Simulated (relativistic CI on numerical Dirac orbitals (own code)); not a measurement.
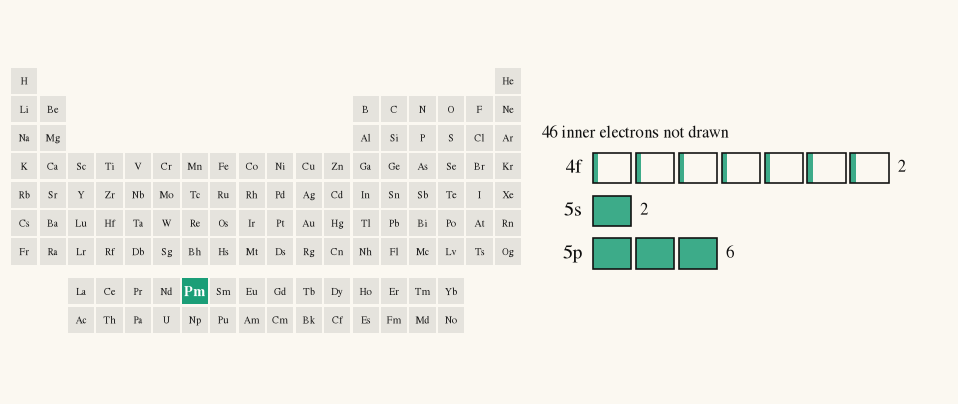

**Figure 1.** Left, the place of promethium in the periodic table; right, the outer shells of the leading configuration of the lowest level: a box for each of the 2l + 1 orbitals, shaded by the share of the shell that is filled, with the electron count at the right.

# Relativistic CI calculation for Pm⁵⁺

- system: Pm⁵⁺.
- method: Dirac-Coulomb-Breit CI, KLI orbitals optimised for each configuration, model QED (radiative potential, 1s self-energy scaled to tabulated hydrogen-like ionisation energies), valence Slater integrals scaled by 0.85, self-excluded LDA correlation energy added to each configuration (relativistic CI on numerical Dirac orbitals, in-house)

### Input file
```
atom Pm  Z=61  charge=5  electrons=56
nucleus A=145  rms_radius_fm=4.9620
hamiltonian dirac-coulomb  breit=on  qed=on  c_scale=1
orbitals kli  potential=per-configuration
slater_scale 0.85
correlation lda-sx
mixing on
configurations
  [Kr] 4d10 4f3 5s2 5p5
  [Xe] 4f2
  [Xe] 4f 5d
  [Kr] 4d10 4f3 5s 5p6
  [Kr] 4d10 4f2 5s2 5p5 5d
  [Kr] 4d10 4f 5s2 5p5 5d2
  [Xe] 4f 6s
  [Kr] 4d10 4f2 5s2 5p5 6s
  [Xe] 4f 5f
  [Xe] 4f 6p
  [Kr] 4d10 4f2 5s2 5p5 6p
  [Kr] 4d10 4f2 5s2 5p5 6d
  [Kr] 4d10 4f2 5s 5p6 5d
  [Kr] 4d10 4f4 5p6
  [Kr] 4d10 4f 5s2 5p5 6s2
end
```

Hardware: 1 CPU thread, shared host.

Launched within a batch (the task file carries these settings):
```bash
python <driver script> task.json out
```

The program writes its results to a structured record and prints no log; tables and figures of this report are taken from that record.

### The lowest 30 levels

```tsv
Configuration	Level	E (cm⁻¹)	LS purity (%)	Landé g	Lifetime (s; – stable or not computed)
4f² 5s² 5p⁶	³H₄	0	95	0.807	–
4f² 5s² 5p⁶	³H₅	3,481	99	1.032	9.3×10⁻¹
4f² 5s² 5p⁶	³H₆	6,999	99	1.165	1.0×10⁰
4f² 5s² 5p⁶	³F₂	7,128	96	0.675	6.8×10³
4f² 5s² 5p⁶	³F₃	9,422	99	1.082	3.0×10⁰
4f² 5s² 5p⁶	[4f₅/₂ 4f₇/₂] J = 4	9,507	49	1.118	1.1×10⁰
4f² 5s² 5p⁶	[(4f₇/₂)²] J = 4	14,100	50	1.122	3.6×10⁻¹
4f² 5s² 5p⁶	¹D₂	24,660	85	1.045	1.6×10⁻¹
4f² 5s² 5p⁶	¹I₆	29,590	98	1.000	3.0×10⁻¹
4f² 5s² 5p⁶	³P₀	29,750	97	–	9.3×10⁰
4f² 5s² 5p⁶	³P₁	30,790	98	1.500	1.3×10⁰
4f² 5s² 5p⁶	³P₂	32,730	87	1.445	3.3×10⁻¹
4f³ 5s² 5p⁵	⁵H₃	52,090	97	0.505	4.3×10¹
4f³ 5s² 5p⁵	⁵H₄	53,990	87	0.869	2.3×10⁰
4f³ 5s² 5p⁵	⁵H₅	56,340	74	1.048	1.0×10⁰
4f³ 5s² 5p⁵	J = 6 (even, mixed)	58,900	48	1.112	9.3×10⁻¹
4f³ 5s² 5p⁵	⁵K₇	60,740	59	1.093	2.4×10⁰
4f³ 5s² 5p⁵	J = 6 (even, mixed)	61,230	35	0.968	4.6×10⁻¹
4f³ 5s² 5p⁵	[(4f₅/₂)³ (5p₃/₂)³] J = 5	61,970	30	0.846	1.7×10⁻¹
4f³ 5s² 5p⁵	⁵K₈	61,990	83	1.158	4.7×10⁰
4f³ 5s² 5p⁵	⁵K₉	63,300	98	1.220	1.3×10¹
4f³ 5s² 5p⁵	J = 4 (even, mixed)	63,320	45	0.729	3.9×10⁻²
4f³ 5s² 5p⁵	J = 7 (even, mixed)	63,530	49	1.192	3.6×10⁻¹
4f³ 5s² 5p⁵	[(4f₅/₂)² 4f₇/₂ (5p₃/₂)³] J = 6	65,820	40	0.995	1.4×10⁻¹
4f³ 5s² 5p⁵	⁵F₁	65,890	81	0.161	1.1×10⁰
4f³ 5s² 5p⁵	⁵F₂	66,220	79	1.044	1.7×10⁰
4f² 5s² 5p⁶	¹S₀	66,850	96	–	2.8×10⁻²
4f³ 5s² 5p⁵	⁵F₃	66,890	77	1.252	2.3×10⁰
4f³ 5s² 5p⁵	⁵F₄	67,990	74	1.317	8.3×10⁻¹
4f³ 5s² 5p⁵	[4f₅/₂ (4f₇/₂)² (5p₃/₂)³] J = 7	68,670	35	1.125	1.4×10⁻¹
```

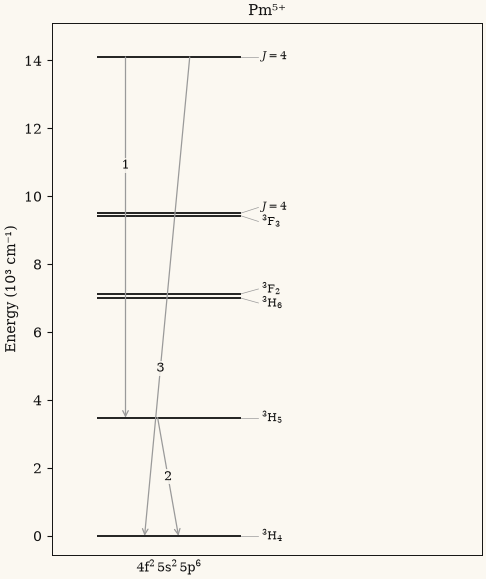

**Figure 2.** Levels of Pm⁵⁺ with 3 numbered transitions. Rates are at computed energies.

```
No.                         Upper            Lower  Type  λ (vacuum)  A (s⁻¹)
  1  4f² 5s² 5p⁶ [(4f₇/₂)²] J = 4  4f² 5s² 5p⁶ ³H₅    M1    941.4 nm     0.51
  2               4f² 5s² 5p⁶ ³H₅  4f² 5s² 5p⁶ ³H₄    M1     2873 nm      1.1
  3  4f² 5s² 5p⁶ [(4f₇/₂)²] J = 4  4f² 5s² 5p⁶ ³H₄    M1    709.0 nm     0.35
```

Line 2 has the largest rate; it falls in the infrared region.

### Summary

| quantity | value |
| --- | --- |
| outcome | converged |
| lowest level | 4f² 5s² 5p⁶ ³H₄ |
| first excited level | 4f² 5s² 5p⁶ ³H₅, 3,481 cm⁻¹ |
| ionisation energy | 83.112 eV |
| levels computed | 2994 |
| SCF iterations | 144 |
| wall time | 2.6 s |

### Notes

To bear in mind: configurations can be misplaced by up to about 7 % of their energy; low levels that differ in the count of f electrons can be misplaced by several ten thousand cm⁻¹; only a limited list of configurations is included, so lower levels can be missing; not all moves of one electron into or out of the f shell are listed, so low levels are missing.
